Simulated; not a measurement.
# Lattice dynamics of InTe (Fm-3m), part 2 of 2

Task: relax InTe (Fm-3m), then find its harmonic phonons.

DFT PBEsol, scalar-relativistic, plane waves, PAW; PAW set soft_1.

So far. Step 3 (Tight relaxation): The forces vanish by symmetry and the pressure is 0.008 GPa, within the tolerances set. The cell now holds 29.17 Å³/atom. Step 4 (Zone-centre response): Before it was imposed, the acoustic sum rule was missed by 8.0e-5 eV/Å². Small misses are needed for a sound result but don't prove that mesh and cutoff are converged. The lowest optical mode is real, 91.4 cm⁻¹. The relaxed cell has a = 6.157 Å (conventional setting).

## (5) Phonons on a q mesh

Stability and thermal properties need the whole zone. Linear response on a 4×4×4 q mesh gives force constants as far as a supercell of that size would.

Input file input.yaml:

```yaml
crystal:
  lattice:
    - [0.0, 3.0783970598, 3.0783970598]
    - [3.0783970598, 0.0, 3.0783970598]
    - [3.0783970598, 3.0783970598, 0.0]
  atoms:
    - { symbol: In, position: [0.0, 0.0, 0.0] }
    - { symbol: Te, position: [0.5, 0.5, 0.5] }
kpoints:
  mp_grid: { grid: [12, 12, 12] }
hamiltonian:
  xc: pbesol
  pseudopotentials: { kind: paw, paw: { folder: soft_1 }, xc_functional: pbe }
scf:
  occupations: { method: methfessel_paxton, width: 0.2 }
output:
  eigenvalues: true
phonons:
  method: dfpt
  qmesh: [4, 4, 4]
  temperatures: { t_max: 1000, t_step: 50 }
  qpath:
    path:
      - [[0.0, 0.0, 0.0], [0.5, 0.0, 0.5], [0.625, 0.25, 0.625]]
      - [[0.375, 0.375, 0.75], [0.0, 0.0, 0.0], [0.5, 0.5, 0.5], [0.5, 0.25, 0.75], [0.5, 0.0, 0.5]]
    npoints: 10
```

Started as:

```
$ dft run input.yaml --threads 4 --pin off --max-ram 10240MiB --backend cpu --events-out ev --progress --plain --runs-dir out
```

Numbers of over 12 decimals in the logs are rounded to 6 here.

The program printed:

```text
[...]
Crystal: 2 atoms, lattice volume = 58.345 Å³
Basis set: ecut = 420 eV, 1139 PW (Γ), exchange–correlation on 60×60×60 points (8 copies of the dense FFT grid, shifted against one another)
Bands: 19, of which v1, the nominal top of the filled ones, is band 15 counted from 1 (14 counted from 0)
Symmetry: 48 space group operations
k-points: 72 of 1728
[...]
SCF iter   1: F=—  HF=-12427.679306 eV  |F-HF|=—  |Δ(HF+E_count)|=         —  Δρ=1.56e-2  dr2=1.17e-1  ethr=3.10e-3  ⟨swp⟩=6.7  Hψ=7445  notcnv=0
[...]
SCF iter  10: F=-12427.649108 eV  HF=-12427.649108 eV  |F-HF|=3.64e-12  |Δ(HF+E_count)|=  5.82e-11  S|Δr|=    0.00e0  Δρ=1.07e-7  dr2=6.80e-12  ethr=1.00e-12  ⟨swp⟩=5.4  Hψ=7742  notcnv=0
SCF 1 converged in 10 iterations: F = -12427.649108 eV  dr2 = 6.80e-12
[...]
phonons: the bands overlap, so this run is a metal and interpolates without the dipole-dipole term. If the crystal is really an insulator or semiconductor, its LO-TO splitting is missing
NSCF: frozen V_eff on 72 k-points
WARN: eigensolver did not converge in 4 slots of this pass, the one above among them; of largest residual over every band (k=6): 1 band(s) unlocked (lowest unlocked band 18, counted from 0; max residual 8.07e-6 eV among the unlocked bands, 8.07e-6 eV over every band); of lowest unlocked band (k=6): band 18
[...]
DFPT response loops at q = (0, 0, 0) (fractional): preconditioner auto → Kerker (q_TF=auto, 2.428 Å⁻¹) (partly filled bands, converged f_vac=0.004); β = 1.00, the filter's whole step (`scf.mixing.beta` (0.50) is not read by the response loops under this deck's `scf.mixing.preconditioner`; to damp them name `kerker` or `kerker_dos`, under which they read `scf.mixing.beta`, and type it under 1.00, their step now; both keys bind the ground state too); Broyden in place of MSR1
[...]
SCF converged after 10 iterations
[...]
Free energy (F): -12427.649108 eV
[...]
Internal energy: -12427.650268 eV  (E = F + TS)
E sigma→0 (E₀):  -12427.649398 eV
Entropy (-TS):   0.001161 eV (0.580 meV/atom)
Fermi energy:    9.755181 eV
[...]
--- Band table (eV; the first three rows and the last of 72) ---
  k-point 0: bands = [... 11 lower, 7.5348, 8.1676, 8.1676, 8.1676, 15.0954, 15.0954, 15.0954, 15.3353]
  k-point 1: bands = [... 11 lower, 6.6854, 8.1762, 8.1762, 8.9357, 14.4525, 14.5967, 14.5967, 15.4310]
  k-point 2: bands = [... 11 lower, 5.5849, 8.2048, 8.2048, 9.7741, 13.6379, 13.7634, 13.7634, 15.4288]
  k-point 71: bands = [... 11 lower, 4.2770, 5.3294, 5.3294, 10.1316, 12.3522, 15.0578, 15.0578, 17.9278]
--- Phonons (Γ-DFPT): 2 representative perturbations + reference (Σ response iterations 6) ---
  ASR residual: 7.775e-5 → 0.000e0 eV/Å²; symmetrization residual: 1.629e-5 eV/Å²
  ASR residual per site (eV/Å²): 7.78e-5 1.49e-5
  Γ frequencies (cm⁻¹): 0.00 0.00 0.00 91.42 91.42 91.42
--- Phonons (arbitrary-q DFPT): 8 irreducible q on the 4×4×4 mesh ---
  q = [0.0000, 0.0000, 0.0000] (star 1, of the zone-centre solve; hermiticity 1.75e-5, symmetrization 2.91e-11): -0.00 0.00 0.00 91.42 91.42 91.42
  q = [0.0000, 0.0000, 0.2500] (star 8, 2 solved perturbations on 936 of 1728 k-point pairs; hermiticity 9.57e-6, symmetrization 8.91e-12): 45.56 45.56 56.48 95.14 99.24 99.24
[...]
q = [0.0000, 0.2500, 0.2500] (star 6, 4 solved perturbations in 1608 linear systems a pass and spin channel, the states on 510 of 1728 k-point pairs; hermiticity 1.13e-5, symmetrization 1.22e-12): 30.93 30.93 93.29 98.88 98.88 101.61
[...]
sum rule: each row above includes the acoustic sum rule's correction from the zone centre's row sums; it moved no ω² by more than (0.43 cm⁻¹)²
  mesh force constants: q→R imaginary residual 4.99e-18; ASR residual 7.775e-5 → 0.000e0 eV/Å²; symmetrization residual 3.997e-15 eV/Å²
  interpolated dispersion: 62 rows × 6 modes
  density of states and harmonic sums: on the 20×20×20 q-mesh, interpolated from the force constants of a 4×4×4 supercell (no non-analytic term)
  largest difference from the sums on the solved wave vectors: F 1.56e-2 eV, S 1.96e-5 and C_V 4.01e-6 eV/K
  zero-point energy: 0.030781 eV/cell   skipped modes (ω ≤ 0): 3   left out of the sums: 6.25e-5 of the cell's modes: C_V's classical limit lies that fraction below 3 k_B per atom; for a crystal, a wire or a layer, F and S can be off by more, and a phonons.interpolated_qmesh denser along its periods is the remedy for the sampling
```

Wall time 4.5 min (4 threads of Intel Xeon Platinum 8488C (Sapphire Rapids), shared host); peak memory 4.3 GiB; 17 min of CPU time.

This step gave:

```
sum-rule residual before enforcement                    : 7.78e-5 eV/Å²
lowest frequency on the path                            : 0 cm⁻¹
highest frequency on the path or at a solved wavevector : 124.6 cm⁻¹
mean frequency                                          : 82.8 cm⁻¹
Debye temperature (second moment)                       : 161 K
logarithmic mean frequency                              : 77.4 cm⁻¹
lowest mode on the q mesh (acoustic modes at Γ apart)   : 30.93 cm⁻¹
zero-point energy per atom                              : 15.39 meV
heat capacity at 300 K                                  : 24.59 J/(mol atoms K)
vibrational entropy at 300 K                            : 49.85 J/(mol atoms K)
```

Frequencies (cm⁻¹) solved at each irreducible wavevector; negative means imaginary. Frequencies by wavevector, by row:

```csv
q in reciprocal lattice units,star,mode 1,mode 2,mode 3,mode 4,mode 5,mode 6
0 0 0,1,0,0,0,91.4,91.4,91.4
0 0 0.25,8,45.6,45.6,56.5,95.1,99.2,99.2
0 0 -0.5,4,83.9,83.9,89.4,91.2,91.2,121.8
0 0.25 0.25,6,30.9,30.9,93.3,98.9,98.9,101.6
0 0.25 -0.5,24,56.1,59.7,74,105.2,106.8,113.8
0 0.25 -0.25,12,42.2,83.9,88.9,94.4,107.6,108.1
0 -0.5 -0.5,3,32.4,32.4,47.1,102.7,102.7,124.6
0.25 -0.5 -0.25,6,43,43,86.6,93.5,113.4,113.4
```

Interpolated from a 4×4×4 q mesh. Phonon branches along the path, in cm⁻¹:

```csv
point,branch 1,branch 2,branch 3,branch 4,branch 5,branch 6
Γ,0,0,0,91,91,91
X,32,32,47,103,103,125
U,40,57,69,105,106,117
jump to K,40,57,69,105,106,117
Γ,0,0,0,91,91,91
L,84,84,89,91,91,122
W,43,43,87,94,113,113
X,32,32,47,103,103,125
```

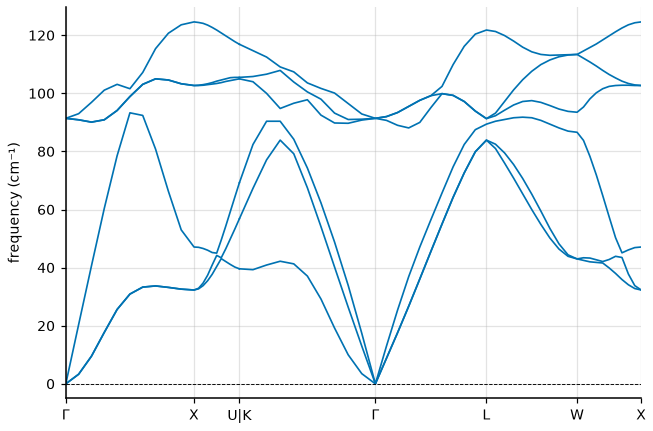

Phonon branches along the path.

The phonon density of states has structure finer than the step of the table below, so its rows give means over 10 cm⁻¹, whole bins alone (the curve runs from 0.5 to 124 cm⁻¹). Peaks (cm⁻¹: height): 42.5: 0.100, 90.5: 0.116, 97.5: 0.141, 104.5: 0.189, 113.5: 0.125.

Tetrahedra on a 20×20×20 mesh, mean over bins of 1 cm-1. Interpolated from a 4×4×4 q mesh. The phonon density of states by wavenumber; means over each step:

```csv
wavenumber (cm⁻¹),phonon density of states (1/cm⁻¹/cell)
10,0.00183
20,0.00482
30,0.0132
40,0.0566
50,0.0533
60,0.0433
70,0.0415
80,0.0408
90,0.0693
100,0.137
110,0.111
```

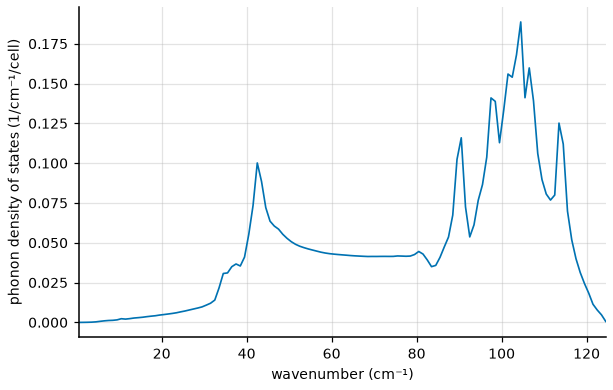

Phonon density of states, plotted against wavenumber.

The partial phonon density of states has structure finer than the step of the table below, so its rows give means over 10 cm⁻¹, whole bins alone (the curve runs from -10 to 138 cm⁻¹). Peaks (cm⁻¹: height): In 43.0: 0.0448, 104.4: 0.0743; Te 43.0: 0.0290, 90.5: 0.0609, 104.4: 0.0837.

Phonopy on the run's constants, 15x15x15 mesh, Gaussian sigma 2.0 cm-1. Interpolated from a 4×4×4 q mesh. Table of partial phonon density of states by wavenumber; means over each step; values in 1/cm⁻¹/cell:

```csv
wavenumber (cm⁻¹),In,Te
0,1.3e-4,1.5e-4
10,8.1e-4,9.6e-4
20,0.00222,0.00261
30,0.00753,0.00714
40,0.0323,0.0222
50,0.0313,0.0216
60,0.0250,0.0189
70,0.0226,0.0189
80,0.0195,0.0221
90,0.0229,0.0490
100,0.0645,0.0671
110,0.0555,0.0543
120,0.0156,0.0147
130,1.2e-4,2.4e-4
```

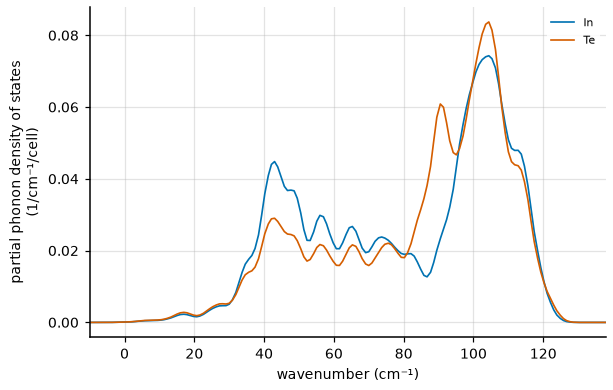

Partial phonon density of states, plotted against wavenumber.

Second derivatives of the energy by pair, one row for each kind of neighbour of each atom listed. Each entry sums the pair over the periodic images of the supercell that the q mesh stands for, and in a polar crystal it holds the long-range dipole part too. Force constants by pair, by row:

```csv
atom,neighbour,distance (Å),third of the trace (eV/Å²),along the pair's line (eV/Å²)
In1,itself,0,3.079,–
In1,Te,3.078,-0.3436,-1.098
In1,In,4.354,-0.0237,-0.2761
In1,Te,5.332,-6.00e-4,-0.0217
In1,In,6.157,-0.1602,-0.43
In1,Te,6.884,0.0143,0.001
Te2,itself,0,3.657,–
Te2,In,3.078,-0.3436,-1.098
Te2,Te,4.354,-0.1501,-0.1837
Te2,In,5.332,-6.00e-4,-0.0217
Te2,Te,6.157,-0.0412,-0.1056
Te2,In,6.884,0.0143,0.001
```

Harmonic thermodynamic functions per atom, from the density of states. Interpolated from a 4×4×4 q mesh. Thermodynamic functions, by row:

```csv
T (K),F_vib (meV/atom),S (J/mol-atom/K),C_V (J/mol-atom/K)
0,15.39,0,0
50,13.51,10.42,15.79
100,4.43,23.82,22
200,-29.46,39.96,24.15
300,-76.33,49.85,24.59
400,-131.8,56.95,24.74
500,-193.8,62.48,24.81
600,-261,67,24.85
700,-332.5,70.84,24.88
800,-407.7,74.16,24.89
900,-486.1,77.09,24.9
1000,-567.4,79.72,24.91
```

Harmonic mean-square displacement, third of the trace. Interpolated from a 4×4×4 q mesh. Mean square displacements, by row:

```csv
T (K),In1 U_eq (Å²),Te2 U_eq (Å²)
0,0.00215,0.00183
100,0.0063,0.00532
300,0.01798,0.01513
600,0.03578,0.0301
```

Symmetry leaves 8 wavevectors to solve. The lowest mode among them, the acoustic zeros apart, lies at q = (0, 0.25, 0.25) and is real, 30.9 cm⁻¹.

## (6) Isotope substitution, element In, natural mass 114.818 amu

An isotope changes the mass and not the force constants, so no new electronic calculation is needed; the shifts show which modes move this element.

The same force constants with the mass of In changed from 114.818 to 112.904 u (phonopy, no LO-TO term). Both lists are sorted by frequency; levels can cross, so a row need not hold one and the same mode. Modes under 3 cm⁻¹ are left out. Isotope shifts, by row:

```csv
q,rank,natural mass (cm⁻¹),changed mass (cm⁻¹)
0 0 0,4,91.42,91.83
0 0 0,5,91.42,91.83
0 0 0,6,91.42,91.83
0 0 0.25,1,45.56,45.74
0 0 0.25,2,45.56,45.74
0 0 0.25,3,56.48,56.52
0 0 0.25,4,95.14,95.87
0 0 0.25,5,99.24,99.68
0 0 0.25,6,99.24,99.68
0 0 -0.5,1,83.92,84.63
0 0 -0.5,2,83.92,84.63
0 0 -0.5,3,89.37,89.37
0 0 -0.5,4,91.25,91.25
0 0 -0.5,5,91.25,91.25
0 0 -0.5,6,121.8,122.8
0 0.25 0.25,1,30.93,31.08
0 0.25 0.25,2,30.93,31.08
0 0.25 0.25,3,93.29,93.83
0 0.25 0.25,4,98.88,99.24
0 0.25 0.25,5,98.88,99.24
0 0.25 0.25,6,101.6,101.9
```

A mode of this element alone would shift by +0.84 %. The highest zone-centre frequency without the field goes from 91.4 to 91.8 cm⁻¹ (+0.4 %). The product of the frequency ratios over all optical modes at Γ is 1.014; the product rule, (m/m′)^(3k/2) (M′/M)^(3/2) with k = 1 such atoms and M the mass of the cell, gives 1.013.

## (7) Isotope substitution, element Te, natural mass 127.6 amu

The same for Te, from 127.60 to 129.91 u.

The same force constants with the mass of Te changed from 127.600 to 129.906 u (phonopy, no LO-TO term). Both lists are sorted by frequency; levels can cross, so a row need not hold one and the same mode. Modes under 3 cm⁻¹ are left out. Isotope shifts, by row:

```csv
q,rank,natural mass (cm⁻¹),changed mass (cm⁻¹)
0 0 0,4,91.42,91.04
0 0 0,5,91.42,91.04
0 0 0,6,91.42,91.04
0 0 0.25,1,45.56,45.35
0 0 0.25,2,45.56,45.35
0 0 0.25,3,56.48,56.02
0 0 0.25,4,95.14,95.07
0 0 0.25,5,99.24,98.82
0 0 0.25,6,99.24,98.82
0 0 -0.5,1,83.92,83.92
0 0 -0.5,2,83.92,83.92
0 0 -0.5,3,89.37,88.57
0 0 -0.5,4,91.25,90.44
0 0 -0.5,5,91.25,90.44
0 0 -0.5,6,121.8,121.8
0 0.25 0.25,1,30.93,30.81
0 0.25 0.25,2,30.93,30.81
0 0.25 0.25,3,93.29,93.03
0 0.25 0.25,4,98.88,98.38
0 0.25 0.25,5,98.88,98.38
0 0.25 0.25,6,101.6,101
```

A mode of this element alone would shift by -0.89 %. The highest zone-centre frequency without the field goes from 91.4 to 91.0 cm⁻¹ (-0.4 %). The product of the frequency ratios over all optical modes at Γ is 0.988; the product rule, (m/m′)^(3k/2) (M′/M)^(3/2) with k = 1 such atoms and M the mass of the cell, gives 0.987.

## (8) Outcome

```yaml
space_group_after_relaxation_within_0p01_a: Fm-3m
volume_per_atom: 29.2 Å³
electronic_character: no gap on this mesh
highest_optical_mode_at_the_zone_centre_no_lo_to_term: 91.4 cm⁻¹
lowest_optical_zone_centre_mode: 91.4 cm⁻¹
lowest_mode_on_the_q_mesh_acoustic_modes_at_gamma_apart: 30.9 cm⁻¹
highest_frequency_on_the_path_or_at_a_solved_wavevector: 125 cm⁻¹
zero_point_energy_per_atom: 15.4 meV
heat_capacity_at_300_k: 24.6 J/(mol atoms K)
vibrational_entropy_at_300_k: 49.8 J/(mol atoms K)
debye_temperature_second_moment: 161 K
imaginary_modes_on_the_4x4x4_q_mesh: none
```

In words: The structure is a minimum as far as tested: no mode is imaginary at the 8 irreducible wavevectors of the 4×4×4 mesh, and the softest away from the acoustic zeros lies at 31 cm⁻¹. The optical modes at Γ form one degenerate level at 91 cm⁻¹. With no gap, or one that is small against the smearing, the frequencies hang on the k mesh and the smearing, most of all near Kohn anomalies. The phonon runs are without spin polarisation, although the cell has an odd electron count. Spin-orbit coupling is left out, which can matter for the heavy elements here. The PAW files were made for PBE and serve the other functionals too. A phonon run warned that its eigensolver left some bands unconverged in a pass. These are harmonic frequencies at zero temperature: anharmonic shifts, linewidths and thermal expansion are left out.

[Logs are printed without paths, hosts, clocks, repeated set-up lines and the standing remarks that a program may print on its own settings, such as how far it seeks lower states.]

[Hosts, paths, dates, database ids (printed as entryN), source tags and the programs' standing remarks are cut or masked in the printed files.]
